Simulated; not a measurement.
Geometry relaxation, with input and output: Ga4As4O (part 1 of 4)

The run: geometry relaxation of Ga4As4O (slab, 9 atoms in the cell). Method and program: DFT PBE, scalar-relativistic, plane waves, PAW, PAW set soft_1, spin-polarised.

The structure derives from a Materials Project entry. The input holds or restrains some coordinates. Forces given for the steps count only the free coordinates.

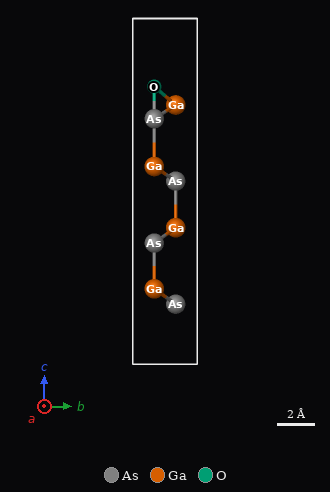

Fig. 1: The structure as given in the input (ball-and-stick view of the cell of the calculation, with the vacuum cut short, along the a axis). An atom can appear more than once, as a periodic image.

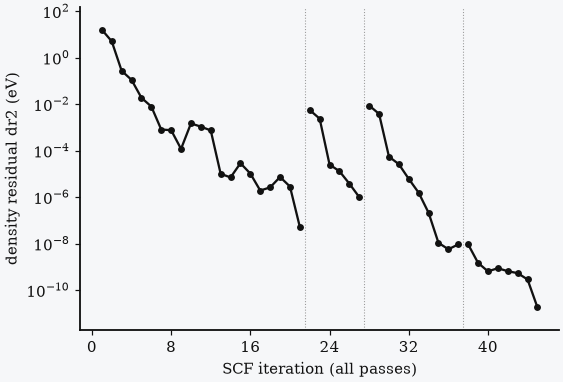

Fig. 2: Convergence of the self-consistent field: density residual dr2 against the SCF iteration. The dotted lines part the SCF passes of the relaxation: geometry steps, rejected trials and re-solves on a re-selected basis. The passes take 21, 6, 10 and 8 iterations.

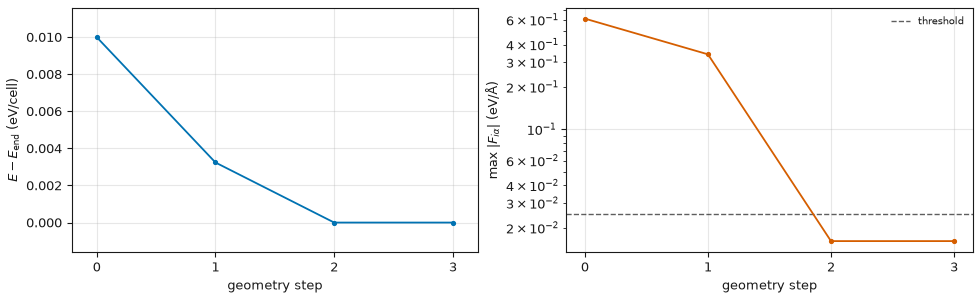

Fig. 3: Progress of the restrained relaxation, step by step (the first geometry is step 0 here and step 1 in the log).

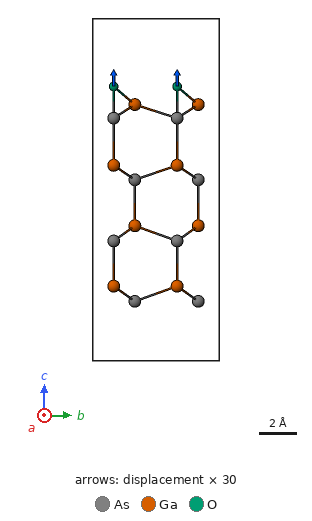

Fig. 4: The starting structure with the displacements as blue arrows, magnified 30 times (ball-and-stick view of the 1 × 2 repeat of the cell, with the vacuum cut short, along the a axis). The atom that moves furthest is O9 (0.033 Å). Ga and As stay in place. The cell doesn't change. Distances before and after: As7–O9 1.807 → 1.839 Å, Ga8–O9 2.202 → 2.217 Å. After 3 geometry steps the energy has fallen by 10.0 meV per cell of the calculation. The largest force component goes from 0.61 to 0.016 eV/Å. (Atoms are counted from 1 in the order of the input.)

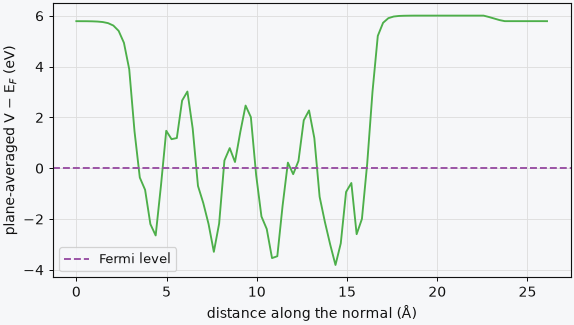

Fig. 5: Plane average of the electrostatic potential energy of an electron across the cell, from the Fermi level. The vacuum level lies 6.01 eV above the Fermi level on the upper side and 5.79 eV on the lower.

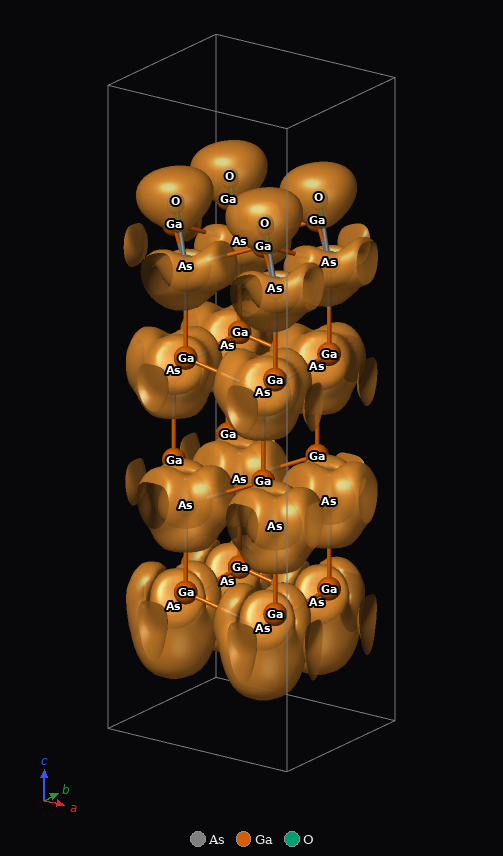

Fig. 6: Isosurface of the ELF at 0.6 (orange), seen slightly off an axis. Only the valence region is drawn (cores and ρ < 0.01 e/Å³ removed). Sticks mark near contacts. Ga–O (2.22 Å): the ELF is about 0.25 at the midpoint (no shared pair; the contact is polar). In a PAW calculation such maps are meaningful between the atoms, not at the nuclei.

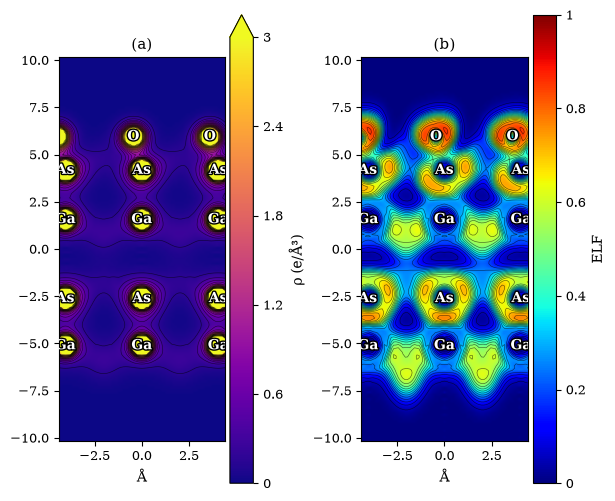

Fig. 7: (a) valence electron density; (b) ELF on the (010) plane of the calculation cell, a cut from vacuum to vacuum. The section cuts through Ga, As and O sites. Ga–As (2.61 Å): ρ is about 0.36 e/Å³ halfway; the ELF is about 0.55 at the midpoint. The density dies away to nearly zero in the vacuum.

The input and output of the run follow.

Input file
```yaml
crystal:
  lattice:
    - [4.0495347693, 0.0, 0.0]
    - [-2.0247673847, 3.5069999838, 0.0]
    - [0.0, 0.0, 26.3769492746]
  atoms:
    - { symbol: As, position: [0.3333333333, 0.6666666667, 0.1516475601] }
    - { symbol: Ga, position: [0.6666666667, 0.3333333333, 0.1834795374] }
    - { symbol: As, position: [0.6666666667, 0.3333333333, 0.2781491155] }
    - { symbol: Ga, position: [0.3333333333, 0.6666666667, 0.3099810927] }
    - { symbol: As, position: [0.3333333333, 0.6666666667, 0.4064123605] }
    - { symbol: Ga, position: [0.6666666667, 0.3333333333, 0.4367072898] }
    - { symbol: As, position: [0.6666666667, 0.3333333333, 0.5355940981] }
    - { symbol: Ga, position: [0.3333333333, 0.6666666667, 0.5640132648] }
    - { symbol: O, position: [0.5555555556, 1.3333333333, 0.6019440612], spin: 2.0 }
basis:
  ecutwfc: 420
kpoints:
  mp_grid: { grid: [9, 9, 1] }
hamiltonian:
  xc: pbe
  pseudopotentials: { kind: paw, paw: { folder: soft_1 } }
scf:
  occupations: { method: gaussian, width: 0.05 }
output:
  forces: true
  eigenvalues: true
  populations: true
  write_density: true
  write_potential: true
  elf: true
  volumetric_format: npy
magnetization:
  spin_polarized: true
relax:
  adjacent_minimum: "off"
  f_tol: 0.025
  max_steps: 16
  constraints: [{ sites: [0, 1, 2, 3, 4, 5, 6, 7] }, { sites: [8], fix: xy }]
efield:
  axis: 3
  dipole_correction: true
  ramp_width: 0.04
```

Launched with:
```bash
dft run input.yaml --threads 4 --pin off --max-ram 12288MiB --backend cpu --events-out ev --progress --plain --runs-dir out
```

The program's output
```
Engine: dft, aarch64-unknown-linux-gnu
Pseudopotentials: kind: paw
Pseudopotential: As, paw, valence charge 15, recommended cutoff 420 eV (normal), [file]
Pseudopotential: Ga, paw, valence charge 13, recommended cutoff 420 eV (normal), [file]
Pseudopotential: O, paw, valence charge 6, recommended cutoff 420 eV (normal), [file]
Functional definition: PBE
  parameter kappa = 0.804
  parameter beta = 0.06672455060314922
  exchange = pbe_x(kappa = kappa, mu = beta*pi^2/3)
  correlation = pbe_c(beta = beta)
Crystal: 9 atoms, lattice volume = 374.598 Å³
Basis set: ecut = 420 eV, 7313 PW (Γ), exchange–correlation on 60×60×360 points (8 copies of the dense FFT grid, shifted against one another)
Bands: 72, of which v1, the nominal top of the filled ones, is band 59 counted from 1 (58 counted from 0)
Symmetry: 1 space group operations
k-points: 41 of 81 (time reversal used)
Non-local potential: As, projectors of the file, l = 0: 2, l = 1: 2, l = 2: 3, l = 3: 1
Non-local potential: Ga, projectors of the file, l = 0: 2, l = 1: 2, l = 2: 3, l = 3: 1
Non-local potential: O, projectors of the file, l = 0: 2, l = 1: 2, l = 2: 1
PAW form: soft (Blöchl's): semilocal exchange-correlation on the pseudo side does not see the compensation charge
PAW one-centre angular grid: As, 590 points (default); XC on 64 Gauss nodes
PAW one-centre angular grid: Ga, 590 points (default); XC on 64 Gauss nodes
PAW one-centre angular grid: O, 110 points (default); XC on 64 Gauss nodes
Initial density: superposition of atomic densities (neutral atoms: chi_scale 0, normalization atom)
Starting moments: Σ|m| = 2 μB on 1 of 9 sites
Initial wavefunctions: pseudopotential atomic-orbital guess
Functional: x = pbe(κ = 0.804, μ = 0.2195149727645171), c = pbe(β = 0.06672455060314922)
```

Timing: the PBE relaxation behind this (9 atoms in its input) took 10 min of wall time on 4 threads of Arm Neoverse V2, with a peak memory of 2 GiB. The host was shared with other jobs. The program was a development build.
